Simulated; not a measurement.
# Angle-resolved view of monolayer WCu2S4

How far below the vacuum do the levels of monolayer WCu2S4 lie, and where along the normal do they sit? Spin–orbit coupling is left out of the bands unless a step names it.

Main program and level: unnamed code; DFT, PBEsol, plane-wave PAW, default files, scalar-relativistic.

**1. The starting structure**

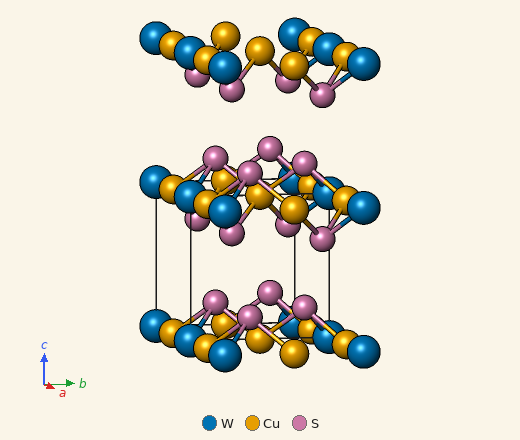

Start, viewed slightly off an axis; tungsten blue, copper orange, sulfur pink. 2×1×2 cells are drawn. Bonds to atoms that aren't drawn are left out. Some periodic images of atoms are drawn too.

**2. The crystal that the slab is cut from**

The crystal itself, as given and without relaxation, is the reference for what the surface changes.

File input.yaml:

```yaml
crystal:
  lattice:
    - [5.41400866, 0.0, 0.0]
    - [0.0, 5.41400866, 0.0]
    - [0.0, 0.0, 5.48392859]
  atoms:
    - { symbol: W, position: [0.0, 0.0, 0.0] }
    - { symbol: Cu, position: [0.5, 0.0, 0.0] }
    - { symbol: Cu, position: [0.0, 0.5, 0.0] }
    - { symbol: S, position: [0.76184706, 0.23815294, 0.23519038] }
    - { symbol: S, position: [0.23815294, 0.23815294, 0.76480962] }
    - { symbol: S, position: [0.76184706, 0.76184706, 0.76480962] }
    - { symbol: S, position: [0.23815294, 0.76184706, 0.23519038] }
kpoints:
  mp_grid: { grid: [4, 4, 4] }
scf:
  occupations: { method: fermi_dirac, width: 0.02 }
  n_extra_bands: 4
hamiltonian:
  xc: pbesol
  pseudopotentials: { kind: paw }
output:
  forces: true
  stress: true
```

The run is started by

```bash
$ dft run input.yaml --threads 4 --pin off --max-ram 12288MiB --backend cpu --events-out ev --progress --plain --runs-dir out
```

Numbers of over 12 decimals in the logs are rounded to 6 here.

What it wrote:

```text
scf.n_extra_bands = 4 over 38 filled bands (N_el = 76.0): the run solves 42 bands
Engine: dft, x86_64-unknown-linux-gnu
Pseudopotentials: kind: paw
Pseudopotential: W, paw, valence charge 14, recommended cutoff 420 eV (normal), W.paw
Pseudopotential: Cu, paw, valence charge 19, recommended cutoff 420 eV (normal), Cu.paw
Pseudopotential: S, paw, valence charge 6, recommended cutoff 420 eV (normal), S.paw
Functional definition: PBEsol
  exchange = pbesol_x
  correlation = pbesol_c
Crystal: 7 atoms, lattice volume = 160.742 Å³
Basis set: ecut = 420 eV, 3127 PW (Γ), exchange–correlation on 80×80×80 points (8 copies of the dense FFT grid, shifted against one another)
Bands: 42, of which v1, the nominal top of the filled ones, is band 38 counted from 1 (37 counted from 0)
Symmetry: 8 space group operations
Space group: P-42m (ITA 111), of the structure as read, at distance tolerance 5.4e-5 Å
k-points: 18 of 64 (time reversal used)
Non-local potential: W, projectors of the file, l = 0: 3, l = 1: 2, l = 2: 2, l = 3: 1
Non-local potential: Cu, projectors of the file, l = 0: 3, l = 1: 2, l = 2: 3, l = 3: 1
Non-local potential: S, projectors of the file, l = 0: 2, l = 1: 2, l = 2: 2
PAW form: soft (Blöchl's): semilocal exchange-correlation on the pseudo side does not see the compensation charge
PAW frozen core: W, regenerated for the run's functional, and the local potential with it (the file was generated under x = pbe(κ = 0.804, μ = 0.219515), c = pbe(β = 0.066725))
PAW frozen core: Cu, regenerated for the run's functional, and the local potential with it (the file was generated under x = pbe(κ = 0.804, μ = 0.219515), c = pbe(β = 0.066725))
PAW frozen core: S, regenerated for the run's functional, and the local potential with it (the file was generated under x = pbe(κ = 0.804, μ = 0.219515), c = pbe(β = 0.066725))
PAW one-centre angular grid: W, 590 points (default); XC on 64 Gauss nodes
PAW one-centre angular grid: Cu, 590 points (default); XC on 64 Gauss nodes
PAW one-centre angular grid: S, 110 points (default); XC on 64 Gauss nodes
Initial density: superposition of atomic densities (neutral atoms: chi_scale 0, normalization atom), corrected by the library's trained network
Initial wavefunctions: pseudopotential atomic-orbital guess
Functional: x = pbesol(κ = 0.804, μ = 0.123457), c = pbesol(β = 0.046)
SCF iter   1: F=—  HF=-26976.809677 eV  |F-HF|=—  |Δ(HF+E_count)|=         —  Δρ=1.00e-2  dr2=1.89e-1  ethr=1.77e-3  ⟨swp⟩=6.9  Hψ=3077  notcnv=0
preconditioner: auto → Resta (q_TF=auto, 2.408 Å⁻¹)  ε∞=11.5  [insulator: Δε(μ)=1.322 eV  Ē_g=6.512 eV  σ=0.020 eV  W_gap=1.00  n_scr=32 (ndim 8)  ℏωp=21.1 eV  f_vac=0.167  D(μ)=0.00/eV (n_scr^D=0)  ε∞_Penn≈11.5]
SCF iter   2: F=—  HF=-26976.804073 eV  |F-HF|=—  |Δ(HF+E_count)|=   5.60e-3  Δρ=1.04e-2  dr2=1.36e-1  ethr=2.49e-4  ⟨swp⟩=3.0  Hψ=1415  notcnv=0
SCF iter   3: F=—  HF=-26976.781217 eV  |F-HF|=—  |Δ(HF+E_count)|=   2.29e-2  Δρ=2.61e-3  dr2=9.36e-3  ethr=1.79e-4  ⟨swp⟩=2.0  Hψ=1131  notcnv=0
SCF iter   4: F=—  HF=-26976.780125 eV  |F-HF|=—  |Δ(HF+E_count)|=   1.09e-3  Δρ=8.80e-4  dr2=1.68e-3  ethr=1.23e-5  ⟨swp⟩=2.5  Hψ=1227  notcnv=0
SCF iter   5: F=—  HF=-26976.780190 eV  |F-HF|=—  |Δ(HF+E_count)|=   6.52e-5  Δρ=2.42e-4  dr2=1.51e-4  ethr=2.22e-6  ⟨swp⟩=2.0  Hψ=1224  notcnv=0
SCF iter   6: F=—  HF=-26976.780325 eV  |F-HF|=—  |Δ(HF+E_count)|=   1.35e-4  Δρ=9.39e-5  dr2=2.22e-5  ethr=1.98e-7  ⟨swp⟩=2.0  Hψ=1187  notcnv=0
SCF iter   7: F=—  HF=-26976.780244 eV  |F-HF|=—  |Δ(HF+E_count)|=   8.07e-5  Δρ=4.95e-5  dr2=2.88e-6  ethr=2.93e-8  ⟨swp⟩=2.0  Hψ=1160  notcnv=0
SCF iter   8: F=—  HF=-26976.780245 eV  |F-HF|=—  |Δ(HF+E_count)|=   6.10e-7  Δρ=2.19e-5  dr2=7.08e-7  ethr=3.78e-9  ⟨swp⟩=2.0  Hψ=1136  notcnv=0
SCF iter   9: F=-26976.780245 eV  HF=-26976.780245 eV  |F-HF|=1.65e-8  |Δ(HF+E_count)|=   2.01e-7  Δρ=3.22e-6  dr2=3.44e-8  ethr=1.32e-10  ⟨swp⟩=3.0  Hψ=3021  notcnv=0
SCF 1 converged in 9 iterations: F = -26976.780245 eV  dr2 = 3.44e-8
  greatest PAW one-centre occupation: 1.000 electrons in one spin orbital (limit 2), on the Cu atom at site 2 (counted from 0), in its partial waves of l = 0
SCF converged after 9 iterations
Free energy (F): -26976.780245 eV
Harris-Foulkes:  -26976.780245 eV  (|F-HF|=1.65e-8)
Internal energy: -26976.780245 eV  (E = F + TS)
E sigma→0 (E₀):  -26976.780245 eV
Fermi energy:    6.567129 eV
--- Per-component energies (eV) ---
  E_band       = -1442.986287
  E_kinetic    = 1472.827175
  E_local      = -16108.686237  (includes V_loc(G=0)·N_el)
  E_nonlocal   = 907.092384
  E_hartree    = 7075.668514
  E_xc         = -823.607323
  E_vxc        = -813.240257  (∫ρ·V_xc dr)
  E_paw        = -14029.069518  (= ΣΔE_a)
  E_vpaw       = -1052.300242  (= ΣTr[D̂ρ^β])
  E_aug_tail   = 0.000421  (compensation charges beyond the density's cutoff)
  E_ewald      = -5471.887653
  E_core_change = 0.881994  (= ΣΔE_core)
  E_smearing   = -0.000000  (= −TS)
  E_closure    = -0.000000  (closes the sum)
  Σ components = -26976.780245   (vs F -26976.780245, Δ=0.00e0)
--- Forces (eV/Å), atoms counted from 1 ---
  atom   1  W      0.00000000     0.00000000     0.00000000
  atom   2  Cu    -0.00000000     0.00000000     0.00000000
  atom   3  Cu     0.00000000     0.00000000     0.00000000
  atom   4  S     -0.00097866     0.00097866    -0.07725829
  atom   5  S      0.00097866     0.00097866     0.07725829
  atom   6  S     -0.00097866    -0.00097866     0.07725829
  atom   7  S      0.00097866    -0.00097866    -0.07725829
  max |Σ_I F_I| component: 1.71e-17 eV/Å
--- Stress (GPa, compression-positive) ---
       -1.377120       0.000000       0.000000
        0.000000      -1.377120      -0.000000
        0.000000      -0.000000      -0.652496
  P = ⅓ Tr σ = -1.1356 GPa (-11.356 kbar)
```

The job ended after 2.7 s (4 threads of Intel Xeon Platinum 8488C (Sapphire Rapids), shared host; peak memory 0.55 GiB).

The column dr2 measures how far the density is from self-consistency, as an energy; F and HF (Harris–Foulkes) agree once it is small.

This step gave:

| Item | Value |
| --- | --- |
| free energy | -26976.7802 eV |
| Fermi energy | 6.567 eV |
| gap by band count | 1.407 eV |
| symmetry operations | 8 |
| pressure | -1.136 GPa |

The run ends at a pressure of -1.14 GPa, with forces up to 0.077 eV/Å.

**3. Relaxation**

System of this step: Cu2WS4. The cell holds 7 atoms: 4 S, 1 W and 2 Cu. Its edges and angles: a = 5.414 Å, b = 5.414 Å, c = 17.580 Å, α = 90.0°, β = 90.0°, γ = 90.0°. It derives from Cu2WS4. How the cell was made: sheets cut from a layered crystal; 1 sheet. Regions: L1, 2 atoms (2 S); L2, 3 atoms (2 Cu and 1 W); L3, 2 atoms (2 S). Vacuum lies along c.

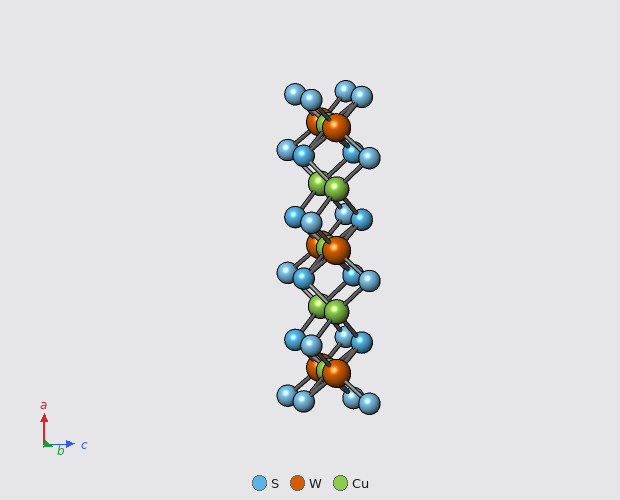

The cell of this step (sulfur blue, tungsten orange, copper green). 2×1×1 cells are drawn. Some periodic images of atoms are drawn too.

The cut or typed positions aren't at rest, and spectra shift with geometry, so the relaxation comes first. A dispersion term is on.

File input.yaml:

```yaml
crystal:
  lattice:
    - [5.41400866, 0.0, 0.0]
    - [0.0, 5.41400866, 0.0]
    - [0.0, 0.0, 17.5795344979]
  atoms:
    - { symbol: S, position: [0.76184706, 0.23815294, 0.573367543] }
    - { symbol: S, position: [0.23815294, 0.76184706, 0.573367543] }
    - { symbol: W, position: [0.0, 0.0, 0.5] }
    - { symbol: Cu, position: [0.5, 0.0, 0.5] }
    - { symbol: Cu, position: [0.0, 0.5, 0.5] }
    - { symbol: S, position: [0.23815294, 0.23815294, 0.426632457] }
    - { symbol: S, position: [0.76184706, 0.76184706, 0.426632457] }
kpoints:
  mp_grid: { grid: [4, 4, 1] }
scf:
  occupations: { method: fermi_dirac, width: 0.02 }
  n_extra_bands: 8
hamiltonian:
  xc: pbesol
  pseudopotentials: { kind: paw }
  dispersion: d3bj
output:
  forces: true
  write_potential: true
  volumetric_format: []
relax:
  f_tol: 0.03
  max_steps: 45
```

What it wrote:

```text
[...]
Crystal: 7 atoms, lattice volume = 515.282 Å³
Basis set: ecut = 420 eV, 10015 PW (Γ), exchange–correlation on 80×80×240 points (8 copies of the dense FFT grid, shifted against one another)
Bands: 46, of which v1, the nominal top of the filled ones, is band 38 counted from 1 (37 counted from 0)
Symmetry: 8 space group operations
[...]
k-points: 6 of 16
[...]
SCF iter   1: F=—  HF=-26977.830318 eV  |F-HF|=—  |Δ(HF+E_count)|=         —  Δρ=5.72e-3  dr2=1.90e-1  ethr=1.77e-3  ⟨swp⟩=10.7  Hψ=1344  notcnv=0
[...]
SCF iter   7: F=-26977.800187 eV  HF=-26977.800195 eV  |F-HF|=7.75e-6  |Δ(HF+E_count)|=   7.80e-6  Δρ=5.38e-5  dr2=1.42e-5  ethr=2.96e-8  ⟨swp⟩=10.5  Hψ=2405  notcnv=0
SCF 1 converged in 7 iterations: F = -26977.800187 eV  dr2 = 1.42e-5
[...]
relax step   1: F+E_penalty+E_count = -26977.80018718 eV  Δ(F+E_penalty+E_count) = +0.000e0 eV  max|allowed force component| = 1.361e-1 eV/Å  Δτ_max = 0.0000 Å  (7 SCF iters, dr2 threshold 2.25e-5 eV, accepted)
[...]
iter 1 solved again at ethr=6.45e-7 eV; its pass at ethr=3.10e-3 eV (dr2=4.90e-4 eV) is discarded
[...]
SCF iter   6: F=-26977.804514 eV  HF=-26977.804514 eV  |F-HF|=2.11e-7  |Δ(HF+E_count)|=   7.60e-8  Δρ=4.64e-6  dr2=1.59e-7  ethr=1.52e-9  ⟨swp⟩=11.7  Hψ=2208  notcnv=0
SCF 2 converged in 6 iterations: F = -26977.804514 eV  dr2 = 1.59e-7
relax step   2: F+E_penalty+E_count = -26977.80451440 eV  Δ(F+E_penalty+E_count) = -4.327e-3 eV  max|allowed force component| = 4.100e-2 eV/Å  Δτ_max = 0.0128 Å  (6 SCF iters, dr2 threshold 1.16e-6 eV, accepted)
SCF iter   1: F=—  HF=-26977.805310 eV  |F-HF|=—  |Δ(HF+E_count)|=         —  Δρ=2.23e-4  dr2=1.87e-4  ethr=2.25e-6  ⟨swp⟩=4.0  Hψ=746  notcnv=0  defer=15
[...]
SCF iter   6: F=-26977.805062 eV  HF=-26977.805062 eV  |F-HF|=5.05e-8  |Δ(HF+E_count)|=   2.39e-7  Δρ=2.94e-6  dr2=5.83e-8  ethr=1.32e-10  ⟨swp⟩=9.0  Hψ=2129  notcnv=0
SCF 3 converged in 6 iterations: F = -26977.805062 eV  dr2 = 5.83e-8
relax step   3: F+E_penalty+E_count = -26977.80506226 eV  Δ(F+E_penalty+E_count) = -5.479e-4 eV  max|allowed force component| = 1.671e-3 eV/Å  Δτ_max = 0.0068 Å  (6 SCF iters, accepted)
NSCF: frozen V_eff on 6 k-points
the band table was solved once a step of the walk had ended and its energy, with any forces and stress, was formed, with the checks that follow a solve (1634 applications of the Hamiltonian). They found nothing against the state; the energy, forces and stress were not computed again (output.eigenvalues in the input reference)
WARN: The output density's exchange-correlation potential varies sharply where the density is thin. Do not read a vacuum level from v_tot or v_xc, or from such a field of the output density. On a cell that repeats whose density bears no net charge and no dipole along the vacuum's axis use v_es (v_loc + v_h of the components); under efield.dipole_correction with no amplitude use v_es + v_field, which holds any externa [...]
SCF converged after 6 iterations
Free energy (F): -26977.805062 eV
[...]
Internal energy: -26977.805062 eV  (E = F + TS)
E sigma→0 (E₀):  -26977.805062 eV
Fermi energy:    -1.320287 eV
[...]
--- Forces (eV/Å), atoms counted from 1 ---
  atom   1  S      0.00167124    -0.00167124    -0.00111349
  atom   2  S     -0.00167124     0.00167124    -0.00111349
  atom   3  W      0.00000000     0.00000000     0.00000000
  atom   4  Cu    -0.00000000     0.00000000     0.00000000
  atom   5  Cu     0.00000000     0.00000000     0.00000000
  atom   6  S     -0.00167124    -0.00167124     0.00111349
  atom   7  S      0.00167124     0.00167124     0.00111349
  max |Σ_I F_I| component: 0.00e0 eV/Å
--- Band table (eV; the first three rows and the last of 6) ---
  k-point 0: bands = [... 34 lower, -3.6379, -2.8404, -2.8404, -2.7938, -0.5273, -0.1679, 0.0808, 0.4804, ... 4 higher]
  k-point 1: bands = [... 34 lower, -3.5086, -3.0592, -2.9550, -2.4690, -0.3083, -0.2362, 0.2806, 0.4598, ... 4 higher]
  k-point 2: bands = [... 34 lower, -3.6736, -3.1675, -2.6822, -2.3264, -0.3392, -0.0553, 0.2780, 0.5669, ... 4 higher]
  k-point 5: bands = [... 34 lower, -3.8870, -2.3387, -2.3387, -2.1132, -0.0781, 0.1334, 0.5525, 1.0161, ... 4 higher]
--- Relaxed structure (3 steps of the walk, 3 accepted, 0 SCFs on fresh bases) ---
  F+E_penalty+E_count = -26977.80506226 eV   max|allowed force component| = 1.671e-3 eV/Å
  atoms:
    - { symbol: S, position: [0.760483, 0.239517, 0.572426] }
    - { symbol: S, position: [0.239517, 0.760483, 0.572426] }
    - { symbol: W, position: [0, 0, 0.5] }
    - { symbol: Cu, position: [0.5, 0, 0.5] }
    - { symbol: Cu, position: [0, 0.5, 0.5] }
    - { symbol: S, position: [0.239517, 0.239517, 0.427574] }
    - { symbol: S, position: [0.760483, 0.760483, 0.427574] }
```

Elapsed: 6.9 s, on 4 threads; peak memory 0.95 GiB.

The steps of the relaxation:

| step | energy less that of the first step (eV) | largest force component (eV/Å) |
| --- | --- | --- |
| 1 | 0.0000 | 0.1361 |
| 2 | -0.0043 | 0.0410 |
| 3 | -0.0049 | 0.0017 |

Forces are held to the 8 operations that the run works with; a distortion that breaks them can't arise in this run.

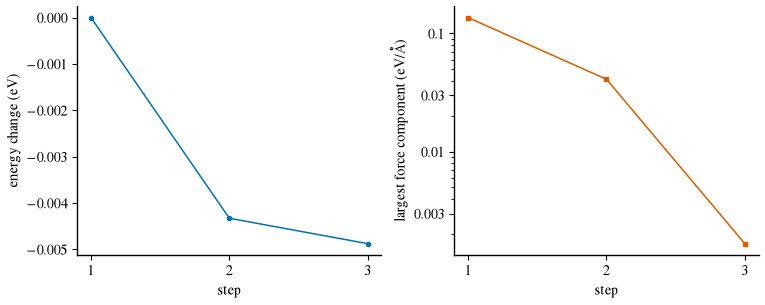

Energy and largest force along the relaxation.

The atoms that moved most (Å):

| atom | dx | dy | dz | length |
| --- | --- | --- | --- | --- |
| S6 | 0.007 | 0.007 | 0.017 | 0.020 |
| S7 | -0.007 | -0.007 | 0.017 | 0.020 |
| S1 | -0.007 | 0.007 | -0.017 | 0.020 |
| S2 | 0.007 | -0.007 | -0.017 | 0.020 |

A gap read on the k-mesh alone can miss the band edges.

Numbers from this step:

```
free energy                                                         : -26977.8051 eV
Fermi energy                                                        : -1.320 eV
gap on the k-mesh                                                   : 1.586 eV
ionisation potential, upper face                                    : 5.729 eV
upper vacuum level less the lowest empty level (Kohn–Sham affinity) : 4.143 eV
ionisation potential, lower face                                    : 5.729 eV
```

The relaxation ends 0.7 meV an atom lower, with a largest force component of 0.0017 eV/Å.

**4. Bands by layer**

The main run: bands along the zone's path, the projected DOS and the planar potential.

File input.yaml:

```yaml
crystal:
  lattice:
    - [5.41400866, 0.0, 0.0]
    - [0.0, 5.41400866, 0.0]
    - [0.0, 0.0, 17.5795344979]
  atoms:
    - { symbol: S, position: [0.7604827289, 0.2395172711, 0.5724258432] }
    - { symbol: S, position: [0.2395172711, 0.7604827289, 0.5724258432] }
    - { symbol: W, position: [0.0, 0.0, 0.5] }
    - { symbol: Cu, position: [0.5, 0.0, 0.5] }
    - { symbol: Cu, position: [0.0, 0.5, 0.5] }
    - { symbol: S, position: [0.2395172711, 0.2395172711, 0.4275741568] }
    - { symbol: S, position: [0.7604827289, 0.7604827289, 0.4275741568] }
kpoints:
  mp_grid: { grid: [6, 6, 1] }
scf:
  occupations: { method: fermi_dirac, width: 0.02 }
  n_extra_bands: 11
hamiltonian:
  xc: pbesol
  pseudopotentials: { kind: paw }
output:
  forces: true
  write_potential: true
  volumetric_format: []
  efg: { contact_densities: true }
  dos:
    projected: true
    de: 0.05
    e_range: [-30, 12]
    method: { smearing: { sigma: 0.12, scheme: gaussian } }
  eigenstates:
    kpoints:
      - [0.5, 0.5, 0.0]
      - [0.475, 0.475, 0.0]
      - [0.45, 0.45, 0.0]
      - [0.425, 0.425, 0.0]
      - [0.4, 0.4, 0.0]
      - [0.375, 0.375, 0.0]
      # [... 40 more points ...]
      - [0.5, 0.42857143, 0.0]
      - [0.5, 0.46428571, 0.0]
    e_range: [-8.0, 6.0]
    unfold:
      supercell_matrix: [[1, 0, 0], [0, 1, 0], [0, 0, 1]]
      layers:
        axis: 3
        edges: [0.200037, 0.399132, 0.465869, 0.534131, 0.600868, 0.799963]
```

What it wrote:

```text
[...]
W: output.efg is read without spin–orbit coupling, which moves field gradients at and beside such atoms by some per cent and up to a factor of two; PAW files take it under magnetization.noncollinear and magnetization.spin_orbit
[...]
Crystal: 7 atoms, lattice volume = 515.282 Å³
Basis set: ecut = 420 eV, 10015 PW (Γ), exchange–correlation on 80×80×240 points (8 copies of the dense FFT grid, shifted against one another)
Bands: 49, of which v1, the nominal top of the filled ones, is band 38 counted from 1 (37 counted from 0)
Symmetry: 8 space group operations
[...]
k-points: 10 of 36
[...]
SCF iter   1: F=—  HF=-26976.731395 eV  |F-HF|=—  |Δ(HF+E_count)|=         —  Δρ=5.72e-3  dr2=1.88e-1  ethr=1.77e-3  ⟨swp⟩=9.5  Hψ=2417  notcnv=0  defer=2
[...]
SCF iter  10: F=-26976.701282 eV  HF=-26976.701282 eV  |F-HF|=1.82e-10  |Δ(HF+E_count)|=   1.25e-8  Δρ=3.42e-7  dr2=8.52e-10  ethr=1.32e-10  ⟨swp⟩=12.5  Hψ=3377  notcnv=0
SCF 1 converged in 10 iterations: F = -26976.701282 eV  dr2 = 8.52e-10
[...]
SCF converged after 10 iterations
Free energy (F): -26976.701282 eV
[...]
Internal energy: -26976.701282 eV  (E = F + TS)
E sigma→0 (E₀):  -26976.701282 eV
Fermi energy:    -1.320631 eV
[...]
--- Forces (eV/Å), atoms counted from 1 ---
  atom   1  S      0.00637624    -0.00637624     0.02377293
  atom   2  S     -0.00637624     0.00637624     0.02377293
  atom   3  W      0.00000000     0.00000000     0.00000000
  atom   4  Cu    -0.00000000     0.00000000     0.00000000
  atom   5  Cu    -0.00000000     0.00000000     0.00000000
  atom   6  S     -0.00637624    -0.00637624    -0.02377293
  atom   7  S      0.00637624     0.00637624    -0.02377293
  max |Σ_I F_I| component: 1.04e-17 eV/Å
--- PAW observables at the nuclei: V_zz in 10²¹ V/m², potentials from the cell's mean, atoms counted from 1 ---
  atom   1  S  V_zz =    +4.322027   η = 0.4440   by run symmetry: allowed
            electrostatic potential = -1623.183069 V   contact ρ = 19702.525341 e/Å³
  atom   2  S  V_zz =    +4.322027   η = 0.4440   by run symmetry: allowed
            electrostatic potential = -1623.183069 V   contact ρ = 19702.525341 e/Å³
  atom   3  W  V_zz =    +8.061488   η = 0.0000   by run symmetry: allowed
            electrostatic potential = -14790.502121 V   contact ρ = 8810983.063289 e/Å³
  atom   4  Cu V_zz =    +1.312633   η = 0.6241   by run symmetry: allowed
            electrostatic potential = -3743.585037 V   contact ρ = 147249.046429 e/Å³
  atom   5  Cu V_zz =    +1.312633   η = 0.6241   by run symmetry: allowed
            electrostatic potential = -3743.585037 V   contact ρ = 147249.046429 e/Å³
  atom   6  S  V_zz =    +4.322027   η = 0.4440   by run symmetry: allowed
            electrostatic potential = -1623.183069 V   contact ρ = 19702.525341 e/Å³
  atom   7  S  V_zz =    +4.322027   η = 0.4440   by run symmetry: allowed
            electrostatic potential = -1623.183069 V   contact ρ = 19702.525341 e/Å³
--- Band table (eV; the first three rows and the last of 10) ---
  k-point 0: bands = [... 34 lower, -3.6380, -2.8405, -2.8405, -2.7940, -0.5275, -0.1681, 0.0807, 0.4802, ... 7 higher]
  k-point 1: bands = [... 34 lower, -3.4260, -3.0484, -2.9657, -2.5636, -0.4209, -0.1915, 0.1960, 0.4562, ... 7 higher]
  k-point 2: bands = [... 34 lower, -3.6775, -3.1252, -2.8146, -2.3948, -0.2886, -0.1864, 0.2994, 0.5258, ... 7 higher]
  k-point 9: bands = [... 34 lower, -3.8871, -2.3389, -2.3389, -2.1134, -0.0783, 0.1332, 0.5523, 1.0159, ... 7 higher]
```

Run time: 26 s. Hardware: 4 threads; peak memory 1.4 GiB.

This step gave:

```
free energy                                    : -26976.7013 eV
Fermi energy                                   : -1.321 eV
zero of energy                                 : valence-band maximum
share of occupied states in no projected shell : 0.0114 of the occupied states in the window
```

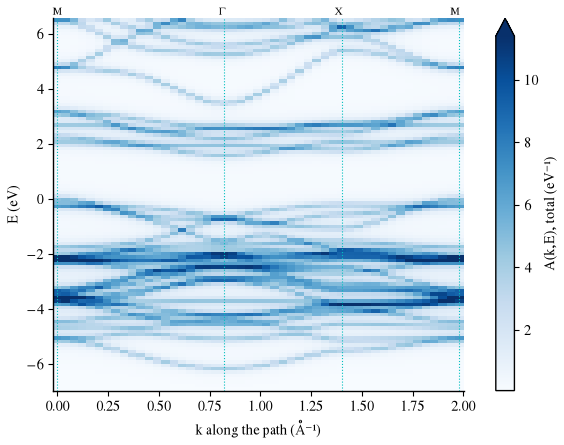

A(k,E), total over k along the path and E. Zero: valence-band maximum.

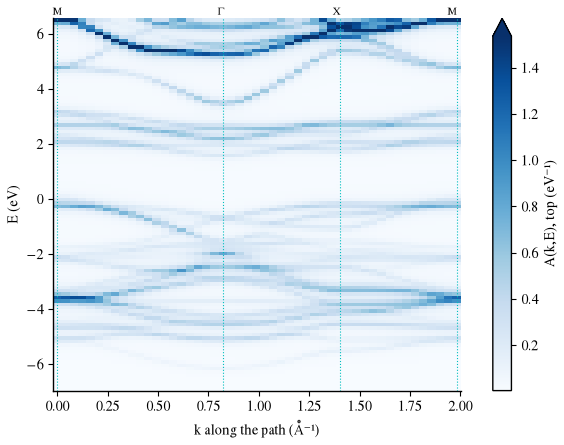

A(k,E), top over k along the path and E. Zero: valence-band maximum.

(Continued in part 2 of 3.)

[Logs are printed without paths, hosts, clocks, repeated set-up lines and the standing remarks that a program may print on its own settings, such as how far it seeks lower states.]

[Hosts, paths, dates, database ids (printed as entryN), source tags and the programs' standing remarks are cut or masked in the printed files.]

[Maps of the electrostatic potential energy from the program leave out the sawtooth potential of an applied field or a dipole correction, so their vacuum need not be flat; work functions include it.]
